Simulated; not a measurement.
# I_N (−1) in a 72-atom cell of GaN (P6_3mc)

One charge state (−1) of a substitutional impurity in GaN (P6_3mc), run in a cell of 72 host atoms with 1 N taken out and 1 I put in.

Method: plane-wave PAW DFT, r2SCAN; relaxation and single points of a defect supercell at fixed charge in a uniform background.

## Step 1: The starting structure

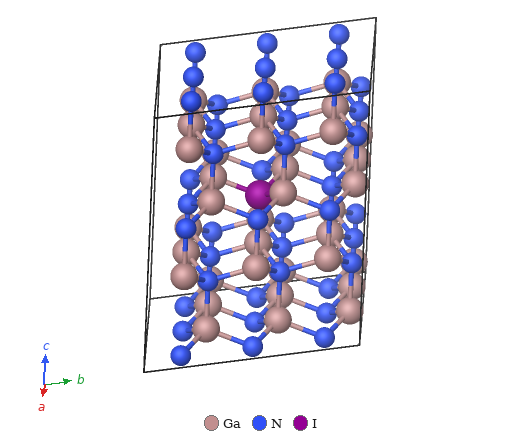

The starting structure, seen slightly off an axis (gallium pink, nitrogen blue, iodine purple). Some periodic images of atoms are drawn too.

The cell holds 72 atoms: 36 Ga, 35 N and 1 I. Its edges and angles: a = 9.550 Å, b = 9.550 Å, c = 10.368 Å, α = 90.0°, β = 90.0°, γ = 120.0°. It derives from GaN (space group P6_3mc). Nearest the centre at fractional (0.556, 0.444, 0.438): I35 at 0.00 Å, Ga26 at 1.95 Å, Ga58 at 1.95 Å, Ga34 at 1.95 Å, Ga33 at 1.95 Å, N28 at 3.18 Å, N32 at 3.18 Å, N60 at 3.18 Å. The cell carries charge −1.

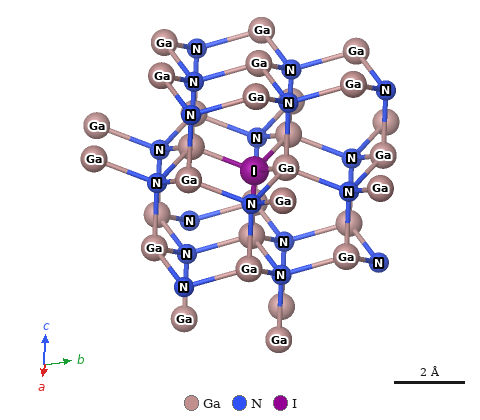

The atoms within 5 Å of the centre.

Coordinates:

```xyz
72
Lattice="9.5498 0.0000 0.0000 -4.7749 8.2704 0.0000 0.0000 0.0000 10.3677" Properties=species:S:1:pos:R:3 pbc="T T T"
Ga    1.5916    0.9189    2.5873
Ga    0.0000    1.8379    5.1792
N     1.5916    0.9189    4.5405
N     0.0000    1.8379    1.9486
Ga    1.5916    0.9189    7.7711
Ga    0.0000    1.8379   10.3630
N     1.5916    0.9189    9.7243
N     0.0000    1.8379    7.1324
Ga    0.0000    3.6757    2.5873
Ga   -1.5916    4.5947    5.1792
N     0.0000    3.6757    4.5405
N    -1.5916    4.5947    1.9486
Ga    0.0000    3.6757    7.7711
Ga   -1.5916    4.5947   10.3630
N     0.0000    3.6757    9.7243
N    -1.5916    4.5947    7.1324
Ga   -1.5916    6.4325    2.5873
Ga   -3.1833    7.3515    5.1792
N    -1.5916    6.4325    4.5405
N    -3.1833    7.3515    1.9486
Ga   -1.5916    6.4325    7.7711
Ga   -3.1833    7.3515   10.3630
N    -1.5916    6.4325    9.7243
N    -3.1833    7.3515    7.1324
Ga    4.7749    0.9189    2.5873
Ga    3.1833    1.8379    5.1792
N     4.7749    0.9189    4.5405
N     3.1833    1.8379    1.9486
Ga    4.7749    0.9189    7.7711
Ga    3.1833    1.8379   10.3630
N     4.7749    0.9189    9.7243
N     3.1833    1.8379    7.1324
Ga    3.1833    3.6757    2.5873
Ga    1.5916    4.5947    5.1792
I     3.1833    3.6757    4.5405
N     1.5916    4.5947    1.9486
Ga    3.1833    3.6757    7.7711
Ga    1.5916    4.5947   10.3630
N     3.1833    3.6757    9.7243
N     1.5916    4.5947    7.1324
Ga    1.5916    6.4325    2.5873
Ga    0.0000    7.3515    5.1792
N     1.5916    6.4325    4.5405
N     0.0000    7.3515    1.9486
Ga    1.5916    6.4325    7.7711
Ga    0.0000    7.3515   10.3630
N     1.5916    6.4325    9.7243
N     0.0000    7.3515    7.1324
Ga    7.9582    0.9189    2.5873
Ga    6.3665    1.8379    5.1792
N     7.9582    0.9189    4.5405
N     6.3665    1.8379    1.9486
Ga    7.9582    0.9189    7.7711
Ga    6.3665    1.8379   10.3630
N     7.9582    0.9189    9.7243
N     6.3665    1.8379    7.1324
Ga    6.3665    3.6757    2.5873
Ga    4.7749    4.5947    5.1792
N     6.3665    3.6757    4.5405
N     4.7749    4.5947    1.9486
Ga    6.3665    3.6757    7.7711
Ga    4.7749    4.5947   10.3630
N     6.3665    3.6757    9.7243
N     4.7749    4.5947    7.1324
Ga    4.7749    6.4325    2.5873
Ga    3.1833    7.3515    5.1792
N     4.7749    6.4325    4.5405
N     3.1833    7.3515    1.9486
Ga    4.7749    6.4325    7.7711
Ga    3.1833    7.3515   10.3630
N     4.7749    6.4325    9.7243
N     3.1833    7.3515    7.1324
```

The host's dielectric constants go in as inputs: (5.83, 5.83, 6.02) for the electrons alone, (10.10, 10.10, 11.19) with the ions, computed on the host (DFPT, PBEsol, on the r2SCAN cell), and a cell off the functional's own equilibrium shifts the ionic part.

The cell's shortest repeat is 9.5 Å.

Spin is on, and the cell's moment is fixed at 1 μB.

## Step 2: Relaxation, r2SCAN

Random displacements of about 0.05 Å break the site symmetry at the start, so that the relaxation can reach a distorted minimum if there is one. Forces are taken at one point at (¼, ¼, ¼). The cell holds 1 electron more than the neutral one, with a uniform background that keeps it neutral on the whole. The electron count is odd, so at least one spin is unpaired; this run locks the moment at 1 μB.

Input file qm1_M1.relax/input.yaml:

```yaml
crystal:
  lattice:
    - [9.54981763, 0.0, 0.0]
    - [-4.77490882, 8.27038467, 0.0]
    - [0.0, 0.0, 10.36766323]
  atoms:
    - { symbol: Ga, position: [0.22222222, 0.11111111, 0.24955312] }
    - { symbol: Ga, position: [0.11111111, 0.22222222, 0.49955312] }
    - { symbol: "N", position: [0.22222222, 0.11111111, 0.43794688] }
    - { symbol: "N", position: [0.11111111, 0.22222222, 0.18794688] }
    - { symbol: Ga, position: [0.22222222, 0.11111111, 0.74955312] }
    - { symbol: Ga, position: [0.11111111, 0.22222222, 0.99955312] }
    - { symbol: "N", position: [0.22222222, 0.11111111, 0.93794688] }
    - { symbol: "N", position: [0.11111111, 0.22222222, 0.68794688] }
    - { symbol: Ga, position: [0.22222222, 0.44444444, 0.24955312] }
    - { symbol: Ga, position: [0.11111111, 0.55555556, 0.49955312] }
    - { symbol: "N", position: [0.22222222, 0.44444444, 0.43794688] }
    - { symbol: "N", position: [0.11111111, 0.55555556, 0.18794688] }
    - { symbol: Ga, position: [0.22222222, 0.44444444, 0.74955312] }
    - { symbol: Ga, position: [0.11111111, 0.55555556, 0.99955312] }
    - { symbol: "N", position: [0.22222222, 0.44444444, 0.93794688] }
    - { symbol: "N", position: [0.11111111, 0.55555556, 0.68794688] }
    - { symbol: Ga, position: [0.22222222, 0.77777778, 0.24955312] }
    - { symbol: Ga, position: [0.11111111, 0.88888889, 0.49955312] }
    - { symbol: "N", position: [0.22222222, 0.77777778, 0.43794688] }
    - { symbol: "N", position: [0.11111111, 0.88888889, 0.18794688] }
    - { symbol: Ga, position: [0.22222222, 0.77777778, 0.74955312] }
    - { symbol: Ga, position: [0.11111111, 0.88888889, 0.99955312] }
    - { symbol: "N", position: [0.22222222, 0.77777778, 0.93794688] }
    - { symbol: "N", position: [0.11111111, 0.88888889, 0.68794688] }
    - { symbol: Ga, position: [0.55555556, 0.11111111, 0.24955312] }
    - { symbol: Ga, position: [0.44444444, 0.22222222, 0.49955312] }
    - { symbol: "N", position: [0.55555556, 0.11111111, 0.43794688] }
    - { symbol: "N", position: [0.44444444, 0.22222222, 0.18794688] }
    - { symbol: Ga, position: [0.55555556, 0.11111111, 0.74955312] }
    - { symbol: Ga, position: [0.44444444, 0.22222222, 0.99955312] }
    - { symbol: "N", position: [0.55555556, 0.11111111, 0.93794688] }
    - { symbol: "N", position: [0.44444444, 0.22222222, 0.68794688] }
    - { symbol: Ga, position: [0.55555556, 0.44444444, 0.24955312] }
    - { symbol: Ga, position: [0.44444444, 0.55555556, 0.49955312] }
    - { symbol: I, position: [0.55555556, 0.44444444, 0.43794688] }
    - { symbol: "N", position: [0.44444444, 0.55555556, 0.18794688] }
    - { symbol: Ga, position: [0.55555556, 0.44444444, 0.74955312] }
    - { symbol: Ga, position: [0.44444444, 0.55555556, 0.99955312] }
    - { symbol: "N", position: [0.55555556, 0.44444444, 0.93794688] }
    - { symbol: "N", position: [0.44444444, 0.55555556, 0.68794688] }
    - { symbol: Ga, position: [0.55555556, 0.77777778, 0.24955312] }
    - { symbol: Ga, position: [0.44444444, 0.88888889, 0.49955312] }
    - { symbol: "N", position: [0.55555556, 0.77777778, 0.43794688] }
    - { symbol: "N", position: [0.44444444, 0.88888889, 0.18794688] }
    - { symbol: Ga, position: [0.55555556, 0.77777778, 0.74955312] }
    - { symbol: Ga, position: [0.44444444, 0.88888889, 0.99955312] }
    - { symbol: "N", position: [0.55555556, 0.77777778, 0.93794688] }
    - { symbol: "N", position: [0.44444444, 0.88888889, 0.68794688] }
    - { symbol: Ga, position: [0.88888889, 0.11111111, 0.24955312] }
    - { symbol: Ga, position: [0.77777778, 0.22222222, 0.49955312] }
    - { symbol: "N", position: [0.88888889, 0.11111111, 0.43794688] }
    - { symbol: "N", position: [0.77777778, 0.22222222, 0.18794688] }
    - { symbol: Ga, position: [0.88888889, 0.11111111, 0.74955312] }
    - { symbol: Ga, position: [0.77777778, 0.22222222, 0.99955312] }
    - { symbol: "N", position: [0.88888889, 0.11111111, 0.93794688] }
    - { symbol: "N", position: [0.77777778, 0.22222222, 0.68794688] }
    - { symbol: Ga, position: [0.88888889, 0.44444444, 0.24955312] }
    - { symbol: Ga, position: [0.77777778, 0.55555556, 0.49955312] }
    - { symbol: "N", position: [0.88888889, 0.44444444, 0.43794688] }
    - { symbol: "N", position: [0.77777778, 0.55555556, 0.18794688] }
    - { symbol: Ga, position: [0.88888889, 0.44444444, 0.74955312] }
    - { symbol: Ga, position: [0.77777778, 0.55555556, 0.99955312] }
    - { symbol: "N", position: [0.88888889, 0.44444444, 0.93794688] }
    - { symbol: "N", position: [0.77777778, 0.55555556, 0.68794688] }
    - { symbol: Ga, position: [0.88888889, 0.77777778, 0.24955312] }
    - { symbol: Ga, position: [0.77777778, 0.88888889, 0.49955312] }
    - { symbol: "N", position: [0.88888889, 0.77777778, 0.43794688] }
    - { symbol: "N", position: [0.77777778, 0.88888889, 0.18794688] }
    - { symbol: Ga, position: [0.88888889, 0.77777778, 0.74955312] }
    - { symbol: Ga, position: [0.77777778, 0.88888889, 0.99955312] }
    - { symbol: "N", position: [0.88888889, 0.77777778, 0.93794688] }
    - { symbol: "N", position: [0.77777778, 0.88888889, 0.68794688] }
  host:
    repeats: [3, 3, 2]
    atoms:
      - { symbol: Ga, position: [0.66666667, 0.33333333, 0.49910624] }
      - { symbol: Ga, position: [0.33333333, 0.66666667, 0.99910624] }
      - { symbol: "N", position: [0.66666667, 0.33333333, 0.87589376] }
      - { symbol: "N", position: [0.33333333, 0.66666667, 0.37589376] }
total_charge: -1
basis:
  ecutwfc: 500
  xc_grid: 2
hamiltonian:
  xc: r2scan
  pseudopotentials: { kind: paw, paw: { folder: soft_1 } }
kpoints:
  mp_grid: { grid: [1, 1, 1], shift: [0.25, 0.25, 0.25] }
magnetization:
  spin_polarized: true
  initial_magnetization: 1
  spin_locking: { lock_magnetization: hard }
scf:
  occupations: { method: fixed }
  max_iter: 60
output:
  forces: true
  charged_corrections:
    epsilon: [5.83, 5.83, 6.02]
    static_epsilon: [10.1, 10.1, 11.19]
    defect_position: [0.555556, 0.444444, 0.437947]
relax:
  f_tol: 0.02
  max_steps: 80
  random_displacement: { amplitude: 0.05, seed: 5100 }
checkpoint:
  write: "../qm1_M1.relax.run"
  compress: false
  write_wavefunctions: true
  write_every: 100000
```

Started as:

```
$ dft run input.yaml --threads 4 --pin off --max-ram 15073MiB --backend cpu --events-out ev --progress --plain --runs-dir out
```

Numbers of over 12 decimals in the logs are rounded to 6 here.

The log of the run:

```text
[... repeated set-up lines and file paths are left out, and long positions are rounded to six places ...]
Warning: This run holds its total moment fixed (magnetization.spin_locking.lock_magnetization: hard) and mixes its density by anderson or broyden (scf.mixing.algorithm, typed or taken by auto). [...]
Engine: dft, aarch64-unknown-linux-gnu
Pseudopotentials: kind: paw
Pseudopotential: Ga, paw, valence charge 13, recommended cutoff 500 eV (meta_gga), soft_1/Ga.paw
Pseudopotential: N, paw, valence charge 5, recommended cutoff 500 eV (meta_gga), soft_1/N.paw
Pseudopotential: I, paw, valence charge 17, recommended cutoff 500 eV (meta_gga), soft_1/I.paw
Functional definition: r2SCAN
  parameter k0 = 0.174
  parameter k1 = 0.065
  parameter a1 = 4.9479
  exchange = r2scan_x(k0 = k0, k1 = k1, a1 = a1)
  correlation = r2scan_c
Crystal: 72 atoms, lattice volume = 818.845 Å³
Basis set: ecut = 500 eV, 20899 PW (Γ), exchange–correlation on 144×144×160 points (8 copies of the dense FFT grid, shifted against one another)
Bands: 403, of which v1, the nominal top of the filled ones, is band 331 counted from 1 (330 counted from 0)
Symmetry: 1 space group operations
k-points: 1
Non-local potential: Ga, projectors of the file, l = 0: 2, l = 1: 2, l = 2: 3, l = 3: 1
Non-local potential: N, projectors of the file, l = 0: 2, l = 1: 2, l = 2: 1
Non-local potential: I, projectors of the file, l = 0: 2, l = 1: 2, l = 2: 2, l = 3: 1
PAW form: soft (Blöchl's): semilocal exchange-correlation on the pseudo side does not see the compensation charge
PAW frozen core: Ga, regenerated for the run's functional (the file was generated under x = pbe(κ = 0.804, μ = 0.219515), c = pbe(β = 0.066725))
PAW frozen core: N, regenerated for the run's functional (the file was generated under x = pbe(κ = 0.804, μ = 0.219515), c = pbe(β = 0.066725))
PAW frozen core: I, regenerated for the run's functional (the file was generated under x = pbe(κ = 0.804, μ = 0.219515), c = pbe(β = 0.066725))
PAW one-centre angular grid: Ga, 590 points (default); XC on 160 Gauss nodes
PAW one-centre angular grid: N, 302 points (default); XC on 160 Gauss nodes
PAW one-centre angular grid: I, 590 points (default); XC on 160 Gauss nodes
Initial density: superposition of atomic densities (chi_scale 0.1, normalization cell, long waves kept (reshape's long-wave potential 0.17 eV rms))
Starting moments: Σ|m| = 1 μB on 72 of 72 sites
Initial wavefunctions: pseudopotential atomic-orbital guess
Functional: x = r2scan, c = r2scan; τ floored in thin density (d = 2e-4 eV/Å³)
SCF iter   1: F=—  HF=-157469.631787 eV  |F-HF|=—  |Δ(HF+E_count)|=         —  Δρ=5.60e-2 (↑5.45e-2 ↓5.60e-2)  dr2=9.28e1  dr2_τ=2.64e0  dr2_m=2.35e-2  M=1.000 μB ∫|m|=1.036 μB  β_m=1.20  ethr=3.10e-3  ⟨swp⟩=5.0  Hψ=2806  notcnv=0  defer=132
preconditioner: auto → Resta (q_TF=auto, 2.633 Å⁻¹)  ε∞=4.5  [insulator: Δε(μ)=0.139 eV  Ē_g=17.821 eV  n_scr=242 (ndim 8)  ℏωp=33.1 eV  f_vac=0.000  ε∞_Penn≈4.5]
spin=Collinear: Resta preconditioning applied to the charge; magnetization (m = ρ↑ − ρ↓) channel mixes plain (no charge-response kernel on spin).
SCF iter   2: F=—  HF=-157455.514716 eV  |F-HF|=—  |Δ(HF+E_count)|=    1.41e1  Δρ=3.47e-2 (↑3.47e-2 ↓3.44e-2)  dr2=3.03e1  dr2_τ=1.41e-1  dr2_m=1.61e-2  M=1.000 μB ∫|m|=1.116 μB  β_m=1.20  ethr=3.10e-3  ⟨swp⟩=4.0  Hψ=1522  notcnv=0  defer=135  κ⁻¹=1.0e0(r=1)
SCF iter   3: F=—  HF=-157453.641436 eV  |F-HF|=—  |Δ(HF+E_count)|=    1.87e0  Δρ=1.75e-2 (↑1.75e-2 ↓1.72e-2)  dr2=5.86e0  dr2_τ=3.08e-2  dr2_m=1.37e-2  M=1.000 μB ∫|m|=2.004 μB  β_m=1.20  ethr=3.10e-3  ⟨swp⟩=4.0  Hψ=1124  notcnv=0  defer=138  κ⁻¹=7.1e-2(r=2)
[...]
Magnetization: 1.0000 μB (331.0000 up, 330.0000 down)
Absolute magnetization: 1.1761 μB (∫|ρ↑−ρ↓|, with the PAW one-centre terms)
Spin contamination: 0.0046 ħ² per cell (⟨S²⟩ above its minimum at these occupations)
Per-site moments (μB) at R_I (Å): [(3.07567030134974e-5, 0.779064), (5.522527062082596e-5, 0.776435), (-0.000992907, 0.776435), [... 69 left out ...]
Free energy (F): -157471.975734 eV
Harris-Foulkes:  -157471.975734 eV  (|F-HF|=1.22e-9)
Internal energy: -157471.975734 eV  (E = F + TS)
E sigma→0 (E₀):  -157471.975734 eV
Fermi energy:    12.898397 (↑ 12.898397, ↓ 12.790190) eV
--- Per-component energies (eV) ---
  E_band       = -615.910306
  E_kinetic    = 8745.189800
  E_local      = -51987.976336  (includes V_loc(G=0)·N_el)
  E_nonlocal   = -1827.944802
  E_hartree    = 32935.233587
  E_xc         = -4242.197176
  E_vxc        = -5117.682538  (∫ρ·V_xc dr)
  E_paw        = -81757.488026  (= ΣΔE_a)
  E_vpaw       = -16576.771899  (= ΣTr[D̂ρ^β])
  E_aug_tail   = 0.000389  (compensation charges beyond the density's cutoff)
  E_vtau       = 278.807902  (kinetic-family band-sum trace: ∫τ·v_τ [+ j·A + Jᵃ·Aᵃ] dr)
  E_ewald      = -59312.321141
  E_core_change = -24.472030  (= ΣΔE_core)
  E_smearing   = -0.000000  (= −TS)
  E_closure    = 0.000000  (closes the sum)
  E_deformation_potential = -18.521780  (in the stress; not in F)
  Σ components = -157471.975734   (vs F -157471.975734, Δ=0.00e0)
--- Forces (eV/Å), atoms counted from 1 ---
  atom   1  Ga     0.00010736     0.00025809    -0.00167379
  atom   2  Ga    -0.00209059     0.00043019    -0.00018271
  [... 23 atoms left out ...]
  atom  26  Ga    -0.00095520    -0.00180330    -0.00123532
  [... 1 atom left out ...]
  atom  28  N     -0.00058181    -0.00089432     0.00077102
  [... 3 atoms left out ...]
  atom  32  N     -0.00034603     0.00027259     0.00084484
  atom  33  Ga     0.00002730     0.00030495    -0.00265070
  atom  34  Ga     0.00043169     0.00145766    -0.00120536
  atom  35  I      0.00098993     0.00024263     0.00251478
  atom  36  N     -0.00035963    -0.00020375    -0.00013016
  [... 21 atoms left out ...]
  atom  58  Ga    -0.00012388     0.00028735    -0.00043654
  [... 1 atom left out ...]
  atom  60  N      0.00060554     0.00038037     0.00117885
  [... 3 atoms left out ...]
  atom  64  N     -0.00050658    -0.00039623     0.00050765
  [... 8 atoms left out ...]
  max |Σ_I F_I| component: 2.85e-3 eV/Å
--- Charged-cell corrections in eV (Makov–Payne, q = -1.000 e, ε = [10.100, 10.100, 11.190]) ---
  F (periodic)     = -157471.975734  (uncorrected; the corrections below are reported, never added to it)
  E_corr1          = +0.209877  (monopole, q²α_M/2ε̄L, of the cell on which ε is isotropic)
  F Makov-Payne    = -157471.765857  (F + E_corr1; no measured alignment; for a localised charge, not one spread in a band: unchecked)
  no potential alignment in this run, which stands beside a crystal: run the host's input off dft write-host-input, and read the two finished runs by dft place-levels (neither reads a slab, a wire or a sheet, whose cell leaves a vacuum)
--- Band table (eV) ---
  k-point 0 ↑: bands = ["-36.0603", "-36.0526", "-36.0194", "-36.0083", [... 395 left out ...] "19.1882", "19.2184", "19.3136", "19.3872"]
  k-point 0 ↓: bands = ["-36.0609", "-36.0532", "-36.0203", "-36.0092", [... 395 left out ...] "19.2094", "19.2400", "19.3359", "19.4005"]
--- Relaxed structure (19 steps of the walk, 17 accepted, 0 SCFs on fresh bases) ---
  F+E_penalty+E_count = -157471.97573370 eV   max|allowed force component| = 5.001e-3 eV/Å
  atoms:
    - { symbol: Ga, position: [0.221415, 0.111799, 0.246271] }
    - { symbol: Ga, position: [0.110242, 0.221752, 0.498348] }
    [... 23 atoms left out ...]
    - { symbol: Ga, position: [0.392570, 0.123701, 0.528652] }
    [... 1 atom left out ...]
    - { symbol: N, position: [0.441519, 0.216133, 0.176905] }
    [... 3 atoms left out ...]
    - { symbol: N, position: [0.443301, 0.224051, 0.705120] }
    - { symbol: Ga, position: [0.555979, 0.444009, 0.200294] }
    - { symbol: Ga, position: [0.421735, 0.580939, 0.513971] }
    - { symbol: I, position: [0.560528, 0.430933, 0.443827] }
    - { symbol: N, position: [0.441542, 0.558902, 0.184012] }
    [... 21 atoms left out ...]
    - { symbol: Ga, position: [0.861002, 0.600794, 0.523397] }
    [... 1 atom left out ...]
    - { symbol: N, position: [0.784854, 0.559623, 0.180317] }
    [... 3 atoms left out ...]
    - { symbol: N, position: [0.778368, 0.557700, 0.701297] }
    [... 8 atoms left out ...]
[key lines of the parts left out:]
SCF converged after 2 iterations
```

Elapsed: 27 min, on 4 threads of Arm Neoverse V1, shared host; peak memory 5 GiB.

The steps of the relaxation:

```
step  energy less that of the first step (eV)  largest force component (eV/Å)
   1                                   0.0000                         17.8467
   2                                 -10.1103                          8.3920
   3                                 -15.2293                          3.3397
   4                                 -16.7242                          1.9029
   5                                 -17.5998                          0.6393
   6                                 -17.7450                          0.9307
   7                                 -17.9455                          0.2869
   8                                 -17.9652                          0.1130
   9                                 -17.9909                          0.2642
  10                                 -18.0320                          0.2735
  11                                 -17.8796                          1.3212
  12                                 -18.1176                          0.5899
  13                                 -18.2042                          0.5340
  14                                 -18.2339                          0.2424
  15                                 -17.7016                          1.2592
  16                                 -18.2411                          0.1094
  17                                 -18.2434                          0.0381
  18                                 -18.2435                          0.0218
  19                                 -18.2436                          0.0050
```

Relaxation steps 11, 15 were tried and not accepted.

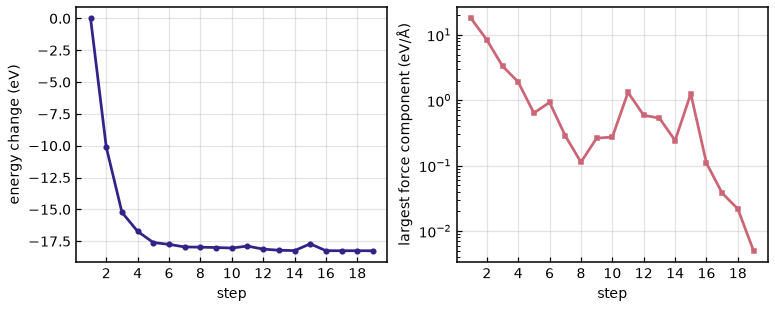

Energy and largest force along the relaxation.

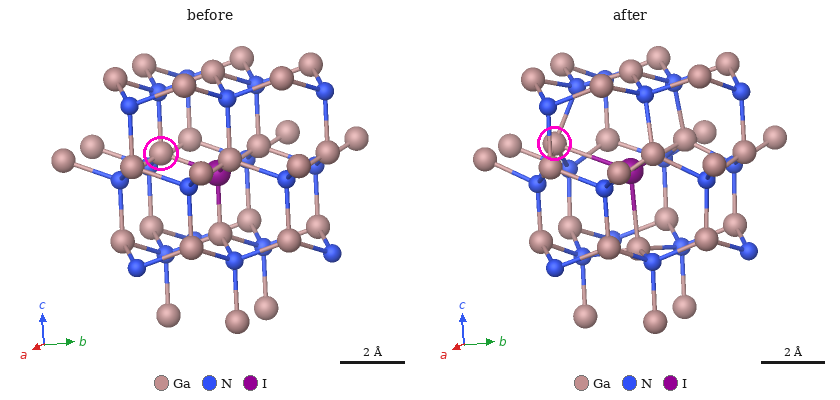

Before and after: the atoms that start within 5 Å of the centre. Ga26, which moves most, is ringed if it is among them.

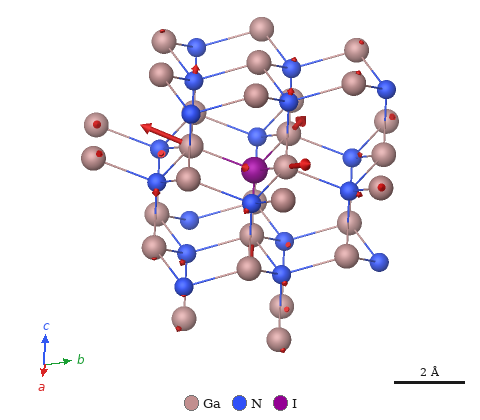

Displacements in the relaxation from the typed sites near the centre, exaggerated, the mean shift taken out; the longest in the cell stands for 0.87 Å.

The atoms that moved most (Å, from the sites as typed, ahead of the random displacement, the mean shift of all atoms taken out):

```csv
atom,dx,dy,dz,length
Ga26,-0.026,-0.811,0.302,0.866
Ga58,0.578,0.378,0.247,0.733
Ga33,0.006,0.000,-0.511,0.511
Ga34,-0.339,0.213,0.150,0.427
N19,0.066,-0.103,-0.135,0.183
N32,-0.020,0.019,0.178,0.180
I35,0.111,-0.108,0.061,0.167
N27,0.108,-0.002,-0.120,0.162
```

The largest force component ends at 0.0050 eV/Å, within the tolerance of 0.02 eV/Å. The energy fell by 18.24 eV, counted from the randomly displaced start.

Neighbours of I35 at the end:

```
atom  distance (Å)
Ga34         2.497
Ga33         2.529
Ga58         2.625
Ga26         2.692
 N27         3.095
 N59         3.127
  N3         3.190
 N32         3.207
Ga37         3.209
 N64         3.225
```

(Continued in part 2 of 2.)

[Logs are printed without paths, hosts, clocks, repeated set-up lines and the standing remarks that a program may print on its own settings, such as how far it seeks lower states.]

[Hosts, paths, dates, database ids (printed as entryN), source tags and the programs' standing remarks are cut or masked in the printed files.]

[A defect's name tells the site on which it was built; relaxed atoms can leave that site.]

[For some hosts the program warned that the k-mesh of the response run may be too coarse for force constants and the static dielectric constant; such warnings are not shown here.]
